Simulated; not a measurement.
# Tl_Al (+1) in a 72-atom cell of AlN (P6_3mc), part 2 of 2

One charge state (+1) of a substitutional impurity in AlN (P6_3mc), run in a cell of 72 host atoms with 1 Al taken out and 1 Tl put in.

Plane-wave PAW DFT, r2SCAN; relaxation and single points of a defect supercell at fixed charge in a uniform background.

So far: The structure; Geometry, r2SCAN.

**2. Geometry, r2SCAN (continued)**

Level of this step: plane-wave PAW DFT, r2SCAN; relaxation of all atoms of a defect supercell at fixed charge in a uniform background; PAW set soft_1.

Step by step:

| step | energy less that of the first step (eV) | largest force component (eV/Å) |
| --- | --- | --- |
| 1 | 0.0000 | 7.3501 |
| 2 | -4.3538 | 1.7275 |
| 3 | -5.0379 | 0.9497 |
| 4 | -5.1486 | 0.2468 |
| 5 | -5.1712 | 0.0325 |
| 6 | -5.1717 | 0.0171 |

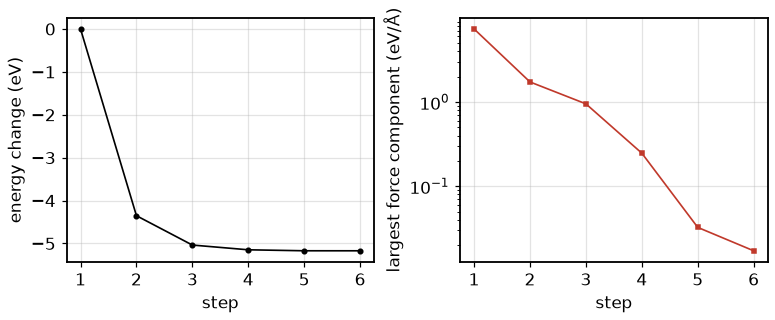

Energy and largest force along the relaxation.

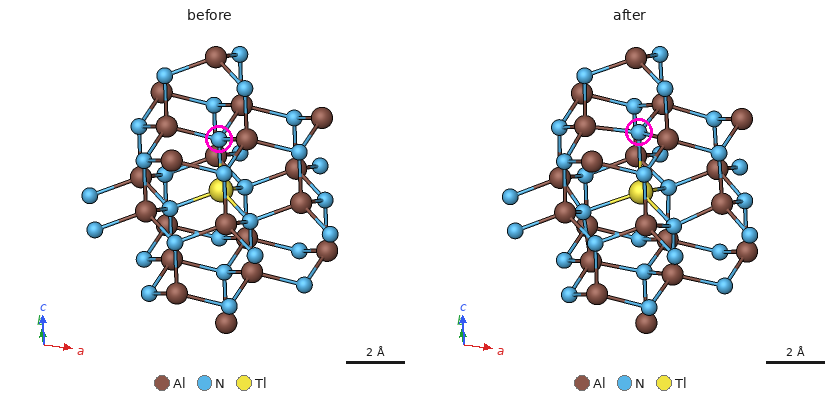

Before and after: the atoms that start within 5 Å of the centre. N40, which moves most, is ringed if it is among them.

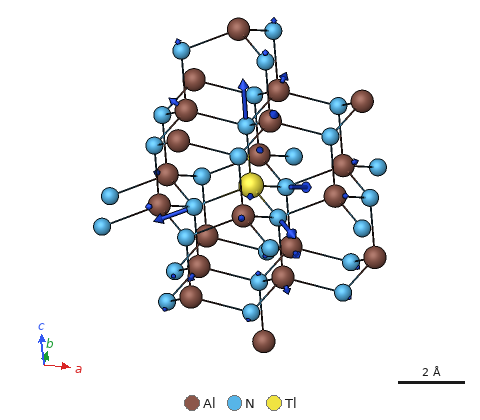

Displacements in the relaxation from the typed sites near the centre, exaggerated, the mean shift taken out; the longest in the cell stands for 0.30 Å.

The atoms that moved most (Å, from the sites as typed, ahead of the random displacement, the mean shift of all atoms taken out):

| atom | dx | dy | dz | length |
| --- | --- | --- | --- | --- |
| N40 | 0.003 | 0.000 | 0.301 | 0.301 |
| N43 | 0.006 | 0.250 | -0.075 | 0.261 |
| N11 | -0.212 | -0.130 | -0.076 | 0.260 |
| N35 | 0.195 | -0.113 | -0.073 | 0.237 |
| Al45 | 0.002 | 0.066 | 0.061 | 0.090 |
| Al37 | 0.057 | -0.033 | 0.058 | 0.088 |
| Al13 | -0.057 | -0.034 | 0.056 | 0.087 |
| Al41 | 0.002 | 0.044 | -0.059 | 0.074 |

The largest force component ends at 0.0171 eV/Å, within the tolerance of 0.02 eV/Å. The energy fell by 5.17 eV, counted from the randomly displaced start.

Neighbours of Tl34 at the end:

| atom | distance (Å) |
| --- | --- |
| N35 | 2.125 |
| N11 | 2.125 |
| N43 | 2.128 |
| N40 | 2.250 |
| N36 | 2.995 |
| Al9 | 3.097 |
| Al41 | 3.098 |
| Al33 | 3.106 |
| Al10 | 3.143 |
| Al42 | 3.144 |
| Al2 | 3.158 |
| Al66 | 3.161 |
| Al58 | 3.165 |
| Al26 | 3.165 |

**3. Single point**

The relaxed structure is kept and the sampling changed to a 2×2×2 shifted mesh. This run also reports how far each state near the gap is spread, and the spin density at the nuclei.

The sampling is now a 2×2×2 shifted mesh.

qp1_M1.point/input.yaml

```yaml
crystal:
  checkpoint: "../qp1_M1.relax.run"
  host: checkpoint
total_charge: 1
basis:
  ecutwfc: 500
  xc_grid: 2
hamiltonian:
  xc: r2scan
  pseudopotentials: { kind: paw, paw: { folder: soft_1 } }
kpoints:
  mp_grid: { grid: [2, 2, 2], shift: [0.5, 0.5, 0.5] }
magnetization:
  spin_polarized: true
  initial_magnetization: 1
  spin_locking: { lock_magnetization: hard }
scf:
  occupations: { method: fermi_dirac, width: 0.01 }
  max_iter: 60
output:
  forces: true
  eigenvalues: true
  charged_corrections:
    epsilon: [4.49, 4.49, 4.72]
    static_epsilon: [8.15, 8.15, 9.65]
    defect_position: [0.444444, 0.555556, 0.499602]
  eigenstates: { localisation: true }
  populations: true
  efg: {}
checkpoint:
  read: "../qp1_M1.relax.run"
  write: "../qp1_M1.point.run"
  compress: false
  write_wavefunctions: false
  write_every: 100000
```

The run is started by

```sh
> dft run input.yaml --threads 4 --pin off --max-ram 15073MiB --backend cpu --events-out ev --progress --plain --runs-dir out
```

Numbers of over 12 decimals in the logs are rounded to 6 here.

The program printed:

```text
[...]
crystal.checkpoint: the structure is that of <dir>, a `relax` run, at its step 6: its result, under r2scan at a charge of 1 e; 72 atoms read, 0 with a starting moment; crystal.structure_sha256 for this input is
Tl: output.efg is read without spin–orbit coupling, which moves field gradients at and beside such atoms by some per cent and up to a factor of two; PAW files take it under magnetization.noncollinear and magnetization.spin_orbit
[...]
Crystal: 72 atoms, lattice volume = 748.907 Å³
Basis set: ecut = 500 eV, 18913 PW (Γ), exchange–correlation on 144×144×150 points (8 copies of the dense FFT grid, shifted against one another)
Bands: 221, of which v1, the nominal top of the filled ones, is band 149 counted from 1 (148 counted from 0)
Symmetry: 1 space group operations
[...]
k-points: 4 of 8 (time reversal used)
[...]
Stability of the state it starts from, as read at its close in the collinear treatment: not read, because the mixer in use, unlike msr1, does not test its closes by its own steps (another_mixer); its run was given moments
Starting moments: Σ|m| = 1 μB on 72 of 72 sites; this step starts from the density that it was given
[...]
SCF iter  11: F=-44346.530400 eV  HF=-44346.530400 eV  |F-HF|=9.17e-10  |Δ(HF+E_count)|=   2.88e-9  Δρ=4.81e-7 (↑4.45e-7 ↓4.81e-7)  dr2=4.19e-9  dr2_τ=4.51e-11  dr2_m=3.58e-11  M=1.000 μB ∫|m|=1.175 μB  ethr=4.75e-12  ⟨swp⟩=3.0  Hψ=3214  notcnv=0
SCF 1 converged in 11 iterations: F = -44346.530400 eV  dr2 = 4.19e-9
[...]
this state was not tested for a lower state beside it, because the mixer in use, unlike msr1, does not test its closes by its own steps (another_mixer; see scf.mixing.algorithm and scf.lower_state_search)
SCF converged after 11 iterations
Magnetization: 1.0000 μB (149.0000 up, 148.0000 down)
Absolute magnetization: 1.1807 μB (∫|ρ↑−ρ↓|, with the PAW one-centre terms)
[...]
Per-site moments (μB) at R_I (Å): [(5.875034005192074e-5, 0.776551), (-8.56824377532745e-5, 0.762572), (0.00519416, 0.776388), [... 69 left out ...]
Free energy (F): -44346.530400 eV
[...]
Internal energy: -44346.530305 eV  (E = F + TS)
E sigma→0 (E₀):  -44346.530353 eV
Entropy (-TS):   -0.000096 eV (-0.001 meV/atom)
Fermi energy:    7.217551 (↑ 9.210078, ↓ 7.217526) eV
[...]
--- Forces (eV/Å), atoms counted from 1 ---
  atom   1  Al     0.02278234    -0.01989142    -0.02778994
  atom   2  Al    -0.07375162    -0.01709529    -0.01942157
  [... 6 atoms left out ...]
  atom   9  Al     0.04007629    -0.01749645    -0.02939976
  [... 1 atom left out ...]
  atom  11  N      0.01972352     0.12739457    -0.04621744
  [... 14 atoms left out ...]
  atom  26  Al    -0.04672544     0.03459079    -0.01643544
  [... 6 atoms left out ...]
  atom  33  Al     0.04662954    -0.00537230    -0.02918155
  atom  34  Tl    -0.00407958     0.02702397     0.08227959
  atom  35  N      0.09337272    -0.07087457    -0.01463866
  atom  36  N     -0.04582370     0.03146816     0.03205209
  [... 3 atoms left out ...]
  atom  40  N     -0.03742488     0.00294442    -0.00825407
  atom  41  Al     0.04125639    -0.01638336     0.00737948
  [... 1 atom left out ...]
  atom  43  N     -0.09132143    -0.10723561    -0.05996640
  [... 29 atoms left out ...]
  max |Σ_I F_I| component: 5.67e-3 eV/Å
--- PAW observables at the nuclei: V_zz in 10²¹ V/m², potentials from the cell's mean, atoms counted from 1 ---
  [... 16 lines on atoms farther from the defect left out ...]
  atom   9  Al V_zz =    +1.132455   η = 0.8691   by run symmetry: allowed
            electrostatic potential = -1231.323482 V   contact ρ = 10108.203272 e/Å³   contact ρ_s (e/Å³): all electrons -0.015290, valence -0.016985
  [... 2 lines on atoms farther from the defect left out ...]
  atom  11  N  V_zz =    +4.603881   η = 0.1947   by run symmetry: allowed
[...]
atom  26  Al V_zz =    -0.802565   η = 0.8830   by run symmetry: allowed
[...]
atom  33  Al V_zz =    +1.121086   η = 0.6878   by run symmetry: allowed
[...]
atom  34  Tl V_zz =   +45.445744   η = 0.0423   by run symmetry: allowed
[...]
atom  35  N  V_zz =    +4.678478   η = 0.1867   by run symmetry: allowed
[...]
atom  36  N  V_zz =    +0.416786   η = 0.0439   by run symmetry: allowed
[...]
atom  40  N  V_zz =    +8.689226   η = 0.0011   by run symmetry: allowed
[...]
atom  41  Al V_zz =    +1.194586   η = 0.8130   by run symmetry: allowed
[...]
atom  43  N  V_zz =    +4.736222   η = 0.1893   by run symmetry: allowed
[...]
F Makov-Payne    = n/a  (the rows are of the electrons' constant alone; dft place-levels tells what screens the charge)
[...]
--- Band table (eV; the first three rows and the last of 8) ---
[...]
[... further k-points left out ...]
--- Löwdin populations: 72 sites ---
  site symbol       q [e]    m [muB]
     0     Al      1.8519    -0.0018
     1     Al      1.8515    -0.0022
  [... 6 atoms left out ...]
     8     Al      1.8478    -0.0021
  [... 1 atom left out ...]
    10      N      5.9656     0.0532
  [... 14 atoms left out ...]
    25     Al      1.8516    -0.0029
  [... 6 atoms left out ...]
    32     Al      1.8480    -0.0023
    33     Tl     12.1710     0.0172
    34      N      5.9644     0.0649
    35      N      6.0443     0.0227
  [... 3 atoms left out ...]
    39      N      5.8577     0.4012
    40     Al      1.8480    -0.0023
  [... 1 atom left out ...]
    42      N      5.9627     0.0612
  [... 29 atoms left out ...]
  spilling = 0.008009 (of n_electrons = 297.000000)
```

Run time: 3.7 min. Hardware: 4 threads of Arm Neoverse V2, shared host; peak memory 4.7 GiB.

Under r2SCAN at a 2×2×2 shifted mesh the largest force component on this structure is 0.13 eV/Å, so it isn't at rest in these settings.

States next to the filling edge at the first k-point, on the run's own zero (eigenstates.tsv). The participation number counts the atoms that a state is spread over, of 72; bands count from 0.

| spin | band | energy (eV) | occupation | participation | largest share on | share |
| --- | --- | --- | --- | --- | --- | --- |
| down | 142 | 6.677 | 1.00 | 40.5 | N43 | 0.05 |
| down | 143 | 6.709 | 1.00 | 40.2 | N36 | 0.05 |
| down | 144 | 6.748 | 1.00 | 36.8 | N11 | 0.07 |
| down | 145 | 6.862 | 1.00 | 38.6 | N59 | 0.04 |
| down | 146 | 6.955 | 1.00 | 39.2 | N4 | 0.05 |
| down | 147 | 7.020 | 1.00 | 14.0 | N35 | 0.18 |
| down | 148 | 7.325 | 0.00 | 9.3 | N40 | 0.29 |
| down | 149 | 11.710 | 0.00 | 7.7 | Tl34 | 0.26 |
| down | 150 | 13.139 | 0.00 | 66.9 | N43 | 0.02 |
| down | 151 | 13.180 | 0.00 | 64.4 | Al38 | 0.02 |
| down | 152 | 13.392 | 0.00 | 63.8 | Al2 | 0.03 |
| up | 143 | 6.657 | 1.00 | 38.2 | N35 | 0.05 |
| up | 144 | 6.713 | 1.00 | 39.3 | N11 | 0.05 |
| up | 145 | 6.826 | 1.00 | 39.5 | N28 | 0.05 |
| up | 146 | 6.837 | 1.00 | 40.1 | N11 | 0.04 |
| up | 147 | 6.936 | 1.00 | 22.8 | N35 | 0.12 |
| up | 148 | 6.971 | 1.00 | 37.0 | N35 | 0.07 |
| up | 149 | 11.471 | 0.00 | 7.1 | Tl34 | 0.28 |
| up | 150 | 13.132 | 0.00 | 66.6 | Tl34 | 0.03 |
| up | 151 | 13.171 | 0.00 | 64.3 | Al38 | 0.02 |
| up | 152 | 13.375 | 0.00 | 64.0 | Al2 | 0.03 |
| up | 153 | 13.432 | 0.00 | 63.7 | Al5 | 0.02 |

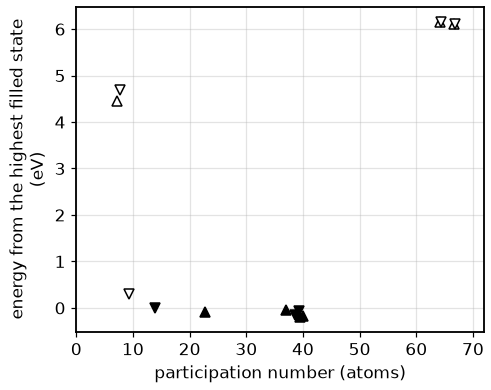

States next to the filling edge at the first k-point: energy against spread. Filled marks are occupied, open marks empty; triangles up and down are the spins.

Under r2SCAN at the first k-point of a 2×2×2 shifted mesh, the highest filled state is spin down, spread over 14 of 72 atoms, and the lowest empty one, 0.30 eV above it, is spin down, spread over 9 of 72 atoms.

Valence electrons by atom (Löwdin), nearest atoms first, with the excess over far atoms of the same element, which can also hold differences between inequivalent host sites (the log counts sites from 0):

| atom | distance from the centre (Å) | electrons | excess |
| --- | --- | --- | --- |
| Tl34 | 0.04 | 12.171 | - |
| N35 | 2.12 | 5.964 | -0.095 |
| N11 | 2.14 | 5.966 | -0.094 |
| N43 | 2.15 | 5.963 | -0.097 |
| N40 | 2.21 | 5.858 | -0.202 |
| N36 | 3.03 | 6.044 | -0.016 |
| Al33 | 3.13 | 1.848 | -0.004 |
| Al9 | 3.13 | 1.848 | -0.004 |

The largest moments in the atoms' spheres: N40 0.29, N15 0.05, N39 0.05, N47 0.05, N35 0.05, N43 0.04 μB.

Isotropic hyperfine couplings from the contact spin densities (Fermi contact term with core polarisation, no dipolar part), the largest:

| atom | isotope | distance from the centre (Å) | contact spin density (e/Å³) | A (MHz) |
| --- | --- | --- | --- | --- |
| Tl34 | 205Tl | 0.04 | -8.79 | -3414.2 |
| Al13 | 27Al | 3.16 | -0.109 | -18.9 |
| Al37 | 27Al | 3.16 | -0.109 | -18.8 |
| Al45 | 27Al | 3.17 | -0.108 | -18.6 |
| N40 | 14N | 2.21 | 0.386 | 18.5 |
| Al58 | 27Al | 3.15 | -0.0234 | -4.0 |
| Al26 | 27Al | 3.15 | -0.0229 | -3.9 |
| Al42 | 27Al | 3.16 | -0.0218 | -3.8 |
| Al14 | 27Al | 5.87 | -0.0205 | -3.5 |
| Al62 | 27Al | 5.87 | -0.0202 | -3.5 |

From the caveats of place-levels on the r2SCAN run of this state at a 2×2×2 shifted mesh, each cut to its opening words:

- charge +1 (1 μB): it parts from the run at its places by a charge that spreads by about 2.8 Å along one vector (1.7 Å or more is wide), by its potential at epsilon [4.49, 4.49, [...]
- charge +1 (1 μB): a band-filling correction moves a carrier to the host's band edge, which changes its energy by -0.140 eV
- charge +1 (1 μB): its displacements don't fall off away from the defect: farther atoms stand 0.018 Å off the host's places
- charge +1 (1 μB): flagged: stability check not made

**4. Outcome**

* charge: +1
* total moment: 1.00 μB, locked in the input
* energy gained in the first finished relaxation of this state as set up: 5.17 eV, from the randomly displaced start
* largest displacement from the ideal sites: 0.30 Å
* neighbours of Tl34: N 2.12, N 2.13, N 2.13, N 2.25, N 2.99, Al 3.10, Al 3.10, Al 3.11, Al 3.14, Al 3.14 Å
* move of Tl34 off its site: 0.05 Å
* highest filled state at the first k-point: spin down, spread over 14 of 72 atoms
* lowest empty state at the first k-point: 0.30 eV above it, spin down, spread over 9 of 72 atoms
* largest moment in an atom's sphere: 0.29 μB on N40

**Reading.** At charge +1 the cell relaxes by 5.17 eV from its start (a figure that depends in part on that start) in its first finished relaxation; after the last one (r2SCAN) atoms stand up to 0.30 Å from the ideal sites; at the first k-point the highest filled state is spread over 14 of 72 atoms and the lowest empty one lies 0.30 eV above it. place-levels (r2SCAN) holds charge +1 at 1 μB (lowest) and 3 μB (3.32 eV over the lowest), and puts (+1/0) at -0.10 eV (with band filling) above the valence top, with a gap of 4.88 eV. The energy fell by 5.172 eV from the randomly displaced start; against the sites as typed, N40 ends farthest off, by 0.30 Å, once the mean shift is taken out. Against a neutral run at the same places, place-levels reads the difference in charge as wide (2.84 Å where it is widest against the cell, wide from 1.72 Å); the carrier so read can be that of either run. Under r2SCAN at a 2×2×2 shifted mesh, the place-levels run that reads this state adds a band-filling term of -0.14 eV, which it does where it finds carriers beyond a band edge of the host. Keep in mind: r2SCAN makes the gap too small and tends to spread out bound carriers; spin–orbit coupling, which can matter with heavy atoms, is left out; force components of up to 0.13 eV/Å remain in a run at the final settings.

[Logs are printed without paths, hosts, clocks, repeated set-up lines and the standing remarks that a program may print on its own settings, such as how far it seeks lower states.]

[Hosts, paths, dates, database ids (printed as entryN), source tags and the programs' standing remarks are cut or masked in the printed files.]

[A defect's name tells the site on which it was built; relaxed atoms can leave that site.]

[For some hosts the program warned that the k-mesh of the response run may be too coarse for force constants and the static dielectric constant; such warnings are not shown here.]
